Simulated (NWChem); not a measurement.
**H2S (hydrogen sulfide) at SVWN5/cc-pVDZ**

What is the vertical ionisation energy of H2S (hydrogen sulfide) at SVWN5/cc-pVDZ? 

The calculation is run with NWChem 7.3.0.

4 further runs of the same task are left out: 4 set aside as unsound or not needed.

**What was measured.**

NIST CCCBDB quotes, for the gas: vertical ionisation energy 10.5 eV; dipole moment 0.97 D.

The runs below are set against these values where they give the same quantity.

## 1. The structure to begin with

H2S has 3 atoms, charge 0, and is taken as a singlet. As SMILES, `S`. The shape is that of a PBE0-D4/def2-TZVP optimisation.

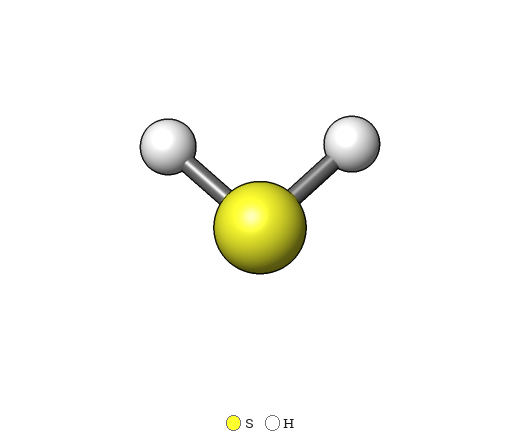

Viewed from a chosen angle; sulfur yellow, hydrogen white.

## 2. A single-point energy at SVWN5/cc-pVDZ

job.nw

```
start job
title "H2S"
memory 2200 mb
charge 0

geometry units angstrom noautosym nocenter noautoz
  S      0.495500    -0.280600     0.243900
  H      0.097900     0.997700     0.162400
  H     -0.593400    -0.717100    -0.406300
end

basis spherical bse
  S library cc-pVDZ
  H library cc-pVDZ
end

dft
  xc slater vwn_5
  grid lebedev 99 14
  convergence energy 1e-08
  maxiter 100
  mulliken
  noprint "final vectors analysis"
end

task dft energy
```

The run is started by

```sh
$ nwchem job.nw > job.out
```

The program printed:

```text
[...]
          Wavefunction type:  closed shell.
          No. of atoms     :     3
          No. of electrons :    18
[...]
          Charge           :     0
          Spin multiplicity:     1
[...]
          AO basis - number of functions:    28
[...]
              XC Information
              --------------
                        Slater Exchange Functional  1.000 local
                      VWN V Correlation Functional  1.000 local
[...]
 d= 0,ls=0.0,diis     1   -397.9753388425 -4.11D+02  1.43D-02  2.24D-01     0.8
[...]
 d= 0,ls=0.0,diis     7   -397.9918296153 -5.63D-09  2.24D-07  5.87D-11     2.2
         Total DFT energy =     -397.991829615348
      One electron energy =     -576.718210343678
           Coulomb energy =      190.818453509569
    Exchange-Corr. energy =      -24.991153194461
 Nuclear repulsion energy =       12.899080413221
[...]
      Total Density - Mulliken Population Analysis
     ---------------------------------------------
    Atom       Charge   Shell Charges
 -----------   ------   -------------------------------------------------------
    1 S   16    16.23   2.00  2.04  0.94  0.85  6.01  2.38  1.96  0.05
    2 H    1     0.89   0.67  0.18  0.03
    3 H    1     0.89   0.67  0.18  0.03
[...]
```

Run time: 2.8 s. Hardware: 1 thread of Intel Xeon Platinum 8488C (Sapphire Rapids), shared host; peak memory 0.11 GiB.

## 3. The doublet cation

mymol.nw

```
start mymol
memory 2200 mb
charge 1

geometry units angstrom noautosym nocenter noautoz
  S      0.495500    -0.280600     0.243900
  H      0.097900     0.997700     0.162400
  H     -0.593400    -0.717100    -0.406300
end

basis spherical bse
  * library cc-pVDZ
end

dft
  xc slater vwn_5
  mult 2
  grid lebedev 99 14
  convergence energy 1e-08
  iterations 100
  mulliken
  print low
end

task dft energy
```

The run is started by

```sh
$ nwchem mymol.nw > mymol.out
```

The program printed:

```text
[...]
 d= 0,ls=0.0,diis     1   -397.4830801293 -4.10D+02  2.38D-02  3.83D-01     0.6
[...]
 d= 0,ls=0.0,diis     8   -397.6054174586 -4.27D-10  4.60D-07  7.89D-11     2.1
[...]
         Total DFT energy =     -397.605417458551
      One electron energy =     -569.956743931640
           Coulomb energy =      184.132739622872
    Exchange-Corr. energy =      -24.680493563004
 Nuclear repulsion energy =       12.899080413221
[...]
      Total Density - Mulliken Population Analysis
     ---------------------------------------------
    Atom       Charge   Shell Charges
 -----------   ------   -------------------------------------------------------
    1 S   16    15.50   2.00  2.04  1.05  0.78  6.01  2.26  1.30  0.06
    2 H    1     0.75   0.65  0.08  0.03
    3 H    1     0.75   0.65  0.08  0.03
[...]
      <S2> =      0.7518 (Exact =     0.7500)
[...]
```

Wall time 2.6 s (1 thread of Intel Xeon Platinum 8488C (Sapphire Rapids), shared host); peak memory 0.11 GiB.

## 4. What came out

At SVWN5/cc-pVDZ:

```
                                          quantity          value
                         singlet H2S: total energy  -397.99183 Eh
                        singlet H2S: dipole moment         1.35 D
                      doublet cation: total energy  -397.60542 Eh
                              doublet cation: ⟨S²⟩          0.752
vertical ionisation energy (to the doublet cation)      10.515 eV
```

**Reading.** Removing an electron at fixed nuclei costs 10.51 eV (242 kcal/mol). The measured vertical value is 10.50 eV (NIST CCCBDB): this level is 0.01 eV (0.1 %) too high. At SVWN5/cc-pVDZ: The measured dipole moment is 0.97 D (NIST CCCBDB); the computed value is 0.38 D (39 %) too high.
